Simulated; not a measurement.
# X-ray emission from the valence band of GeS

GeS (space group Cmcm, No. 63), a = 3.868 Å, b = 11.058 Å and c = 3.862 Å. An LDA calculation by the program (a plane-wave cutoff of 420 eV and 8 × 8 × 8 k-points); the density of states was taken on 12 × 12 × 10 k-points. Each emission line was made from the density of states around the emitting atom, broadened by 0.5 eV (Gaussian, full width) and by the core hole's lifetime, without transition matrix elements; energies count from the valence-band top, not from the core level.

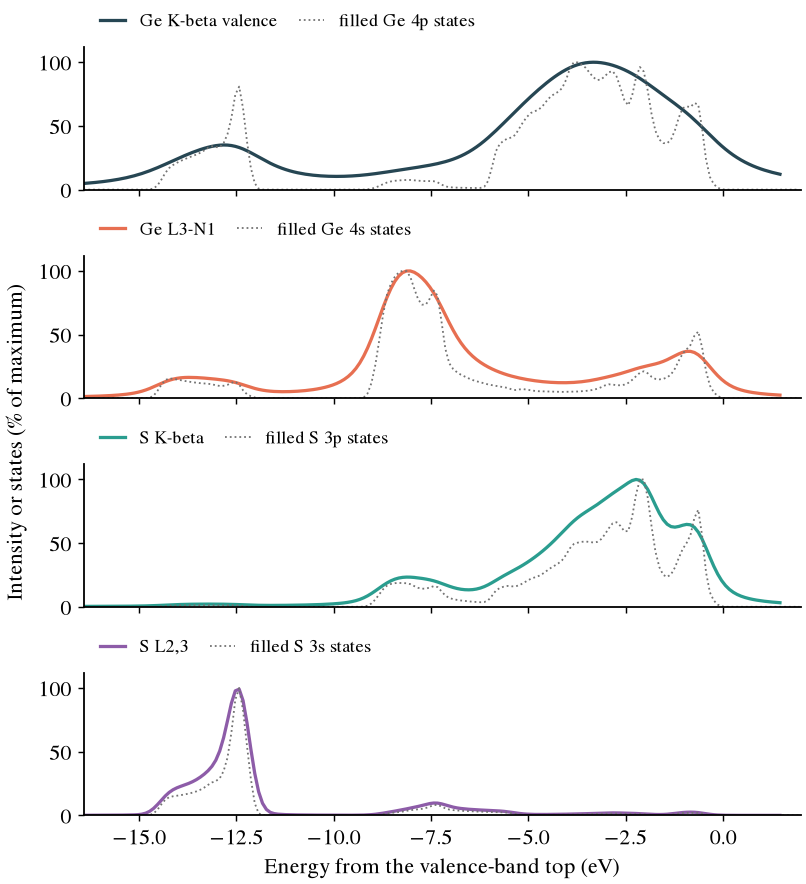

Maxima of at least 15 % of a line's height: Ge K-beta valence at −12.8 eV (35 %) and −3.3 eV (100 %); Ge L3-N1 at −13.7 eV (16 %), −8.1 eV (100 %) and −0.9 eV (37 %); S K-beta at −8.1 eV (23 %), −2.2 eV (100 %) and −0.9 eV (65 %); S L2,3 at −12.5 eV. Each line shows only some of the states around its own atom: Ge K-beta valence the p states of Ge; Ge L3-N1 the s states of Ge; S K-beta the p states of S; S L2,3 the s and d states of S (this run's projection holds S 3s alone).

The structure is taken as given: this run doesn't tell whether it is the form that the compound takes at room conditions.

Run time: 7.9 s on 4 threads of AMD EPYC 9R45 (Zen 5), shared host (SCF, fields at the nuclei and DOS, LDA, GeS, 4 atoms, k-mesh 8×8×8, cutoff 420 eV, dense mesh 12×12×10).
